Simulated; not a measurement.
**Geometry relaxation of Cl$_{2}$**

Cl$_{2}$, computed with RKS PBE0-D4/def2-TZVP.

Figures and captions count atoms from 1; the log counts them from 0 in places.

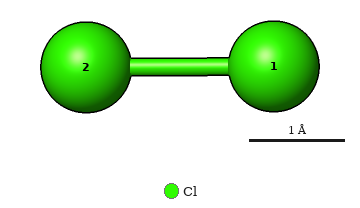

*The starting structure (ball-and-stick view, seen on its broad side; atoms are numbered from 1 in the order of the input).*

Bond lengths as drawn: Cl–Cl 1.99 Å.

### The input
```yaml
crystal:
  periodic: [false, false, false]
  atoms:
    - {symbol: Cl, position_ang: [-0.279155, 0.094279, -4.055354]}
    - {symbol: Cl, position_ang: [-0.145622, -0.502051, -2.164788]}
basis:
  gaussian: {orbitals: def2-TZVP}
hamiltonian: {xc: pbe0, dispersion: d4}
relax: {f_tol: 0.005, max_steps: 200}
```

Machine: 4 threads of AMD EPYC, 15 GiB of memory available, shared host.

Command:
```bash
dft run in.yaml --threads 4 --pin off --events-out ev --progress --plain --max-ram 9574MiB
```

### What the program printed
```
Functional definition: PBE0
  name "PBE0"
  cite "Adamo & Barone, J. Chem. Phys. 110, 6158 (1999) doi:10.1063/1.478522"
  cite "Perdew, Burke & Ernzerhof, Phys. Rev. Lett. 77, 3865 (1996) doi:10.1103/PhysRevLett.77.3865"
  parent pbe
  parameter a = 0.25
  parameter kappa = 0.804
  parameter beta = 0.06672455060314922
  exchange = (1 - a)*pbe_x(kappa = kappa, mu = beta*pi^2/3) + a*exact_x
  correlation = pbe_c(beta = beta)
536 factors; their error is unknown
mean field evaluation 1: about -25036.7202 eV, gradient 7.8e0 eV
mean field evaluation 2: about -25036.7935 eV, gradient 4.5e0 eV
mean field evaluation 4: about -25036.8316 eV, gradient 2.4e-1 eV
mean field evaluation 8: about -25036.9076 eV, gradient 1.9e-3 eV
mean field -25036.90760444 eV, -920.0893838378 hartree, gradient 3.6e-6 eV, S^2 0.000000; 0 other end points of the search recorded, 0 dependent functions left out
the calculation of the forces begins
reference -25036.90762361 eV, -920.0893845421 hartree; 17, 17 occupied and 57, 57 virtual orbitals, 536 factors
relax step   1: F+E_penalty+E_count = -25036.93259483 eV  Δ(F+E_penalty+E_count) = +0.000e0 eV  max|allowed force component| = 9.062e-2 eV/Å  Δτ_max = 0.0000 Å  (24 SCF iters, accepted)
these checks for a lower state are left out or cut short: starts, cluster_reference, orbital_swaps, neighbouring_geometries, increment
536 factors; their error is unknown
mean field evaluation 16: about -25036.9078 eV, gradient 1.0e-1 eV
mean field -25036.90781479 eV, -920.0893915680 hartree, gradient 8.2e-5 eV, S^2 0.000000; 0 other end points of the search recorded, 0 dependent functions left out
the calculation of the forces begins
reference -25036.90783395 eV, -920.0893922720 hartree; 17, 17 occupied and 57, 57 virtual orbitals, 536 factors
relax step   2: F+E_penalty+E_count = -25036.93280841 eV  Δ(F+E_penalty+E_count) = -2.136e-4 eV  max|allowed force component| = 9.558e-4 eV/Å  Δτ_max = 0.0022 Å  (25 SCF iters, accepted)
536 factors; their error is unknown
mean field evaluation 32: about -25036.9078 eV, gradient 1.1e-5 eV
mean field -25036.90781479 eV, -920.0893915680 hartree, gradient 8.2e-5 eV, S^2 0.000000; 1 other end points of the search recorded, 0 dependent functions left out
the calculation of the forces begins
reference -25036.90783395 eV, -920.0893922720 hartree; 17, 17 occupied and 57, 57 virtual orbitals, 536 factors
Total energy: -25036.93282757 eV, -920.0903107704 hartree
Atom 0 at    -0.279006     0.093615    -4.053249 Å, force     0.000068    -0.000301     0.000956 eV/Å
Atom 1 at    -0.145771    -0.501387    -2.166893 Å, force    -0.000068     0.000301    -0.000956 eV/Å
Dipole moment:    -0.000000     0.000000    -0.000000 e Å
```

### Trajectory as extended XYZ (Å, eV, eV/Å), 2 frames, from step=1 to step=2
```
2
Properties=species:S:1:pos:R:3:forces:R:3 step=1 energy=-25036.93259
Cl   -0.2792    0.0943   -4.0554    0.0064  -0.0286   0.0906
Cl   -0.1456   -0.5021   -2.1648   -0.0064   0.0286  -0.0906
2
Properties=species:S:1:pos:R:3:forces:R:3 step=2 energy=-25036.93281
Cl   -0.2790    0.0936   -4.0532    0.0001  -0.0003   0.0010
Cl   -0.1458   -0.5014   -2.1669   -0.0001   0.0003  -0.0010
```

### Results in brief

| quantity | value |
| --- | --- |
| outcome | converged |
| total energy | −25036.9328 eV |
| mean-field energy | −25036.9078 eV |
| dispersion energy | −0.0250 eV |
| SCF solution under orbital rotations | stable |
| largest force (length of the vector) at the end | 0.001 eV/Å |
| dipole moment | 0.00 D |
| peak memory | 0.45 GiB |

Run time: the PBE0-D4/def2-TZVP relaxation behind this (2 atoms in its input) took 0.5 s (wall time) on 4 threads of AMD EPYC 9R45. The machine was shared, and the program was a development build.
